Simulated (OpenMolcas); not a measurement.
## Multiconfigurational calculation for V³⁺

- system: V³⁺, among 2 point charges of −3 e at 1.96 Å, linear (D∞h), whose field is part of the energies.
- method: state-averaged SS-CASPT2, IPEA shift 0.25, imaginary shift 0.1 hartree, closed shells 3s 3p correlated, active space 2 electrons in the shell 3d, basis ANO-RCC-VDZP, DKH2 scalar Hamiltonian, spin-orbit coupling by RASSI with atomic mean-field integrals (OpenMolcas)

### Key numbers

```
                                 quantity                                                                 value
                                  outcome                                                             converged
      energy of the lowest spin-free term                                                    −951.52156 hartree
    energy of the lowest spin-orbit level                                                    −951.52167 hartree
                CASPT2 correlation energy                                                       −0.2171 hartree
largest spread among components of a term                                                             47.8 cm⁻¹
                  lowest reference weight                                                                 0.939
                                 hardware  1 thread of Arm Neoverse V1, 24 GiB of memory available, shared host
                                wall time                                                                 1.9 s
```

### Remarks

To bear in mind: point charges lack covalency, field too small at true ligand charges.

### The input
```
&GATEWAY
Coord
1

V 0.0 0.0 0.0
Basis=ANO-RCC-VDZP
Group=XYZ
NoMove
AngMom=0.0 0.0 0.0
AMFI
XField
1 Angstrom 0
0.000000 0.000000 1.960000 -3.000000
&SEWARD
&RASSCF
FileOrb=start.orb
Symmetry=1
Spin=3
nActEl=2 0 0
Inactive=3 6
Ras2=5 0
CIRoot=10 10 1
SDav=10
CIMx=300
Iter=120 100
PrWF=0.3
OrbListing=Nothing
MaxOrb=0
>>> COPY $Project.JobIph JOB001
&RASSCF
FileOrb=start.orb
Symmetry=1
Spin=1
nActEl=2 0 0
Inactive=3 6
Ras2=5 0
CIRoot=15 15 1
SDav=15
CIMx=300
Iter=120 100
PrWF=0.3
OrbListing=Nothing
MaxOrb=0
>>> COPY $Project.JobIph JOB002
&RASSI
NrOfJobIphs=2 10 15
1 2 3 4 5 6 7 8 9 10
1 2 3 4 5 6 7 8 9 10 11 12 13 14 15
IphNames
JOB001
JOB002
EJob
SpinOrbit
DIPRint=1.0
SOCoupling=1000.0
Subsets=2
Property=9
'ANGMOM' 1 'ANGMOM' 2 'ANGMOM' 3 'MLTPL  1' 1 'MLTPL  1' 2 'MLTPL  1' 3
'AMFI' 1 'AMFI' 2 'AMFI' 3
SOProperty=3
'ANGMOM' 1 'ANGMOM' 2 'ANGMOM' 3
>>> COPY JOB001 $Project.JobIph
&CASPT2
Multistate=10 1 2 3 4 5 6 7 8 9 10
NoMult
Frozen=2 3
IPEA=0.25
Imaginary=0.1
MaxIter=60
WThr=0.0 0.3 0.05
PrWF=0.5
NoMix
>>> COPY JOB002 $Project.JobIph
&CASPT2
Multistate=15 1 2 3 4 5 6 7 8 9 10 11 12 13 14 15
NoMult
Frozen=2 3
IPEA=0.25
Imaginary=0.1
MaxIter=60
WThr=0.0 0.3 0.05
PrWF=0.5
NoMix
```

The file start.orb holds starting orbitals from an earlier step. A driver script formed the levels outside the program, from RASSI's spin-orbit matrix and the CASPT2 energies (for multi-state variants, the effective Hamiltonian), averaged over the components of each term or state. The log and the time are those of the CASPT2 step.

Run as:
```bash
OMP_NUM_THREADS=1 MOLCAS_MEM=1689 MOLCAS_PROJECT=a pymolcas a.inp > a.log  # once for each step of the input, in one work folder
```

### The program's output (extracts)
```
--- CASPT2 ---
Orbital specifications:
      -----------------------

      Symmetry species                           1   2
                                                ag  au
      Frozen orbitals                            2   3
      Inactive orbitals                          1   3
      Active orbitals                            5   0
      Secondary orbitals                         7  13
      Deleted orbitals                           0   0
      Number of basis functions                 15  19
Type of calculation                        SS-CASPT2
      Fock operator                              state-specific
      IPEA shift                                 0.25
      Real shift                                 0.00
      Imaginary shift                            0.10
      The input orbitals will be transformed to quasi-canonical
Reference energy:        -951.3044647962
      E2 (Non-variational):      -0.2170065074
      Shift correction:          -0.0000863993
      E2 (Variational):          -0.2170929067
      Total energy:            -951.5215577028
      Residual norm:              0.0000004962
      Reference weight:           0.96069
      Contributions to the CASPT2 correlation energy
      Active & Virtual Only:         -0.0067645282
      One Inactive Excited:          -0.0715128360
      Two Inactive Excited:          -0.1387291432
Reference energy:        -951.2848594624
      E2 (Non-variational):      -0.2121960701
      Shift correction:          -0.0000877575
      E2 (Variational):          -0.2122838276
      Total energy:            -951.4971432900
      Residual norm:              0.0000008979
      Reference weight:           0.96130
      Contributions to the CASPT2 correlation energy
      Active & Virtual Only:         -0.0038692843
      One Inactive Excited:          -0.0722876447
      Two Inactive Excited:          -0.1360391411
::    CASPT2 Root  1     Total energy:   -951.52155770
::    CASPT2 Root  2     Total energy:   -951.49714329
::    CASPT2 Root  3     Total energy:   -951.49714329
::    CASPT2 Root  4     Total energy:   -951.48089269
::    CASPT2 Root  5     Total energy:   -951.48089269
::    CASPT2 Root  6     Total energy:   -951.47120107
::    CASPT2 Root  7     Total energy:   -951.47119917
::    CASPT2 Root  8     Total energy:   -951.40633447
::    CASPT2 Root  9     Total energy:   -951.36026041
::    CASPT2 Root 10     Total energy:   -951.36026044
--- CASPT2 ---
Orbital specifications:
      -----------------------

      Symmetry species                           1   2
                                                ag  au
      Frozen orbitals                            2   3
      Inactive orbitals                          1   3
      Active orbitals                            5   0
      Secondary orbitals                         7  13
      Deleted orbitals                           0   0
      Number of basis functions                 15  19
Type of calculation                        SS-CASPT2
      Fock operator                              state-specific
      IPEA shift                                 0.25
      Real shift                                 0.00
      Imaginary shift                            0.10
      The input orbitals will be transformed to quasi-canonical
Reference energy:        -951.2620486619
      E2 (Non-variational):      -0.2184579238
      Shift correction:          -0.0000898443
      E2 (Variational):          -0.2185477681
      Total energy:            -951.4805964300
      Residual norm:              0.0000002307
      Reference weight:           0.96015
      Contributions to the CASPT2 correlation energy
      Active & Virtual Only:         -0.0057711212
      One Inactive Excited:          -0.0772066934
      Two Inactive Excited:          -0.1354801092
Reference energy:        -951.2620486619
      E2 (Non-variational):      -0.2184876084
      Shift correction:          -0.0000898779
      E2 (Variational):          -0.2185774863
      Total energy:            -951.4806261482
      Residual norm:              0.0000002307
      Reference weight:           0.96014
      Contributions to the CASPT2 correlation energy
      Active & Virtual Only:         -0.0057711213
      One Inactive Excited:          -0.0772363530
      Two Inactive Excited:          -0.1354801341
::    CASPT2 Root  1     Total energy:   -951.48059643
::    CASPT2 Root  2     Total energy:   -951.48062615
::    CASPT2 Root  3     Total energy:   -951.48113889
::    CASPT2 Root  4     Total energy:   -951.44375720
::    CASPT2 Root  5     Total energy:   -951.44375720
::    CASPT2 Root  6     Total energy:   -951.42196316
::    CASPT2 Root  7     Total energy:   -951.42196557
::    CASPT2 Root  8     Total energy:   -951.41204179
::    CASPT2 Root  9     Total energy:   -951.41203929
::    CASPT2 Root 10     Total energy:   -951.34623262
::    CASPT2 Root 11     Total energy:   -951.34601483
::    CASPT2 Root 12     Total energy:   -951.32302662
::    CASPT2 Root 13     Total energy:   -951.32302664
::    CASPT2 Root 14     Total energy:   -951.32042599
::    CASPT2 Root 15     Total energy:   -951.25296969
```

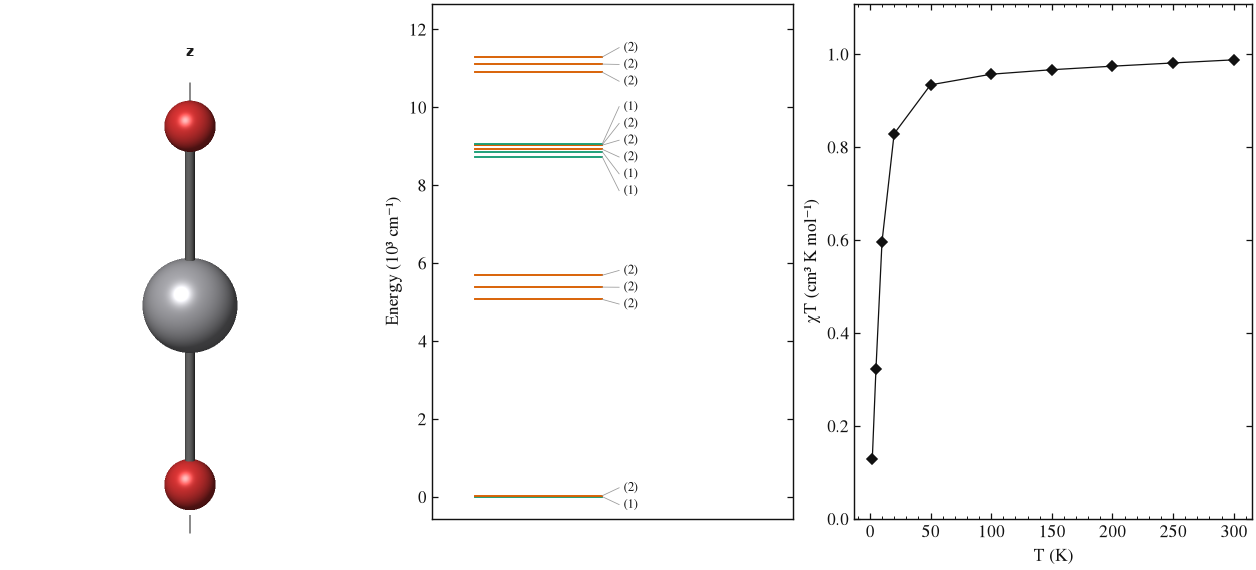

**Figure 1.** V³⁺ (3d²) among 2 point charges of −3 e at 1.96 Å, arranged as: linear (D∞h), with its levels and susceptibility. Labels give the representation in O, Td, D4 or D3 as the site allows (double group for half-integer spin) where it could be assigned and, in brackets, the degeneracy; spin-free states, where drawn, share the zero of the spin-orbit levels. Powder susceptibility by Van Vleck's formula. The ground level is non-degenerate, 100 % from states of spin multiplicity 3. The next level lies at 20 cm⁻¹. χT is 0.128 cm³ K mol⁻¹ at 2 K and 0.987 at 300 K, an effective moment of 2.81 μB.
